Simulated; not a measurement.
Given this structure:

```
CELL_PARAMETERS angstrom
6.36161 0.00000 0.00000
0.00000 3.48040 0.00000
-0.08574 0.00000 36.17589
ATOMIC_POSITIONS crystal
Te 0.07915 0.75000 0.44347
Te 0.92085 0.25000 0.55653
Te 0.57075 0.25000 0.45930
Te 0.42925 0.75000 0.54070
Mo 0.81865 0.75000 0.50253
Mo 0.18135 0.25000 0.49747
```

What does this file describe?

Answer. It has the composition Te2Mo. The cell comprises 2 formula units: 4 Te, 2 Mo. The coordination shell of Te holds three Mo in a trigonal pyramidal arrangement at 2.69 to 2.84 Å. Mo is surrounded by six Te at 2.69 to 2.84 Å. Not all metal-metal contacts are counted. The bonds build Te2Mo layers parallel to (001).

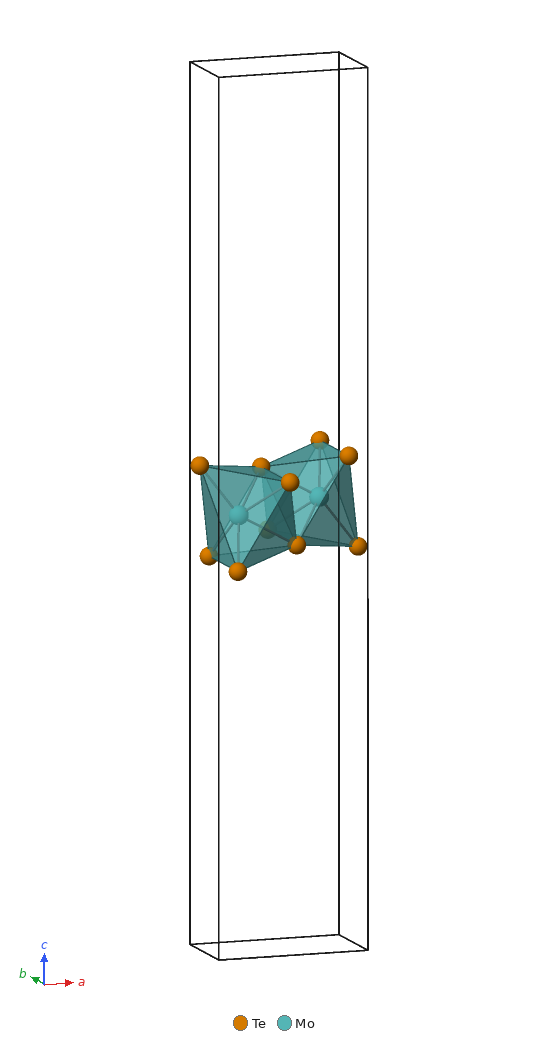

Polyhedral representation of a periodic structure, projected slightly off an axis. Atoms at the boundary of the simulation cell (the box) are drawn once for each face, edge or corner they touch. Some neighbours outside the box are added.

The structure was taken from a structure listed in the Materials Project. Earlier steps of the study may have refined or changed the cell and positions. A calculation with the program used it as input.

The PBE+D3(BJ) single point behind this (6 atoms in its input) took 14 s on 2 threads of Arm Neoverse V1, with a peak memory of 1.2 GiB. The command was `dft run input.yaml --threads 2 --pin off --max-ram 5120MiB --backend cpu --events-out ev --progress --plain --runs-dir out`. The host was shared, and the program was a development build.
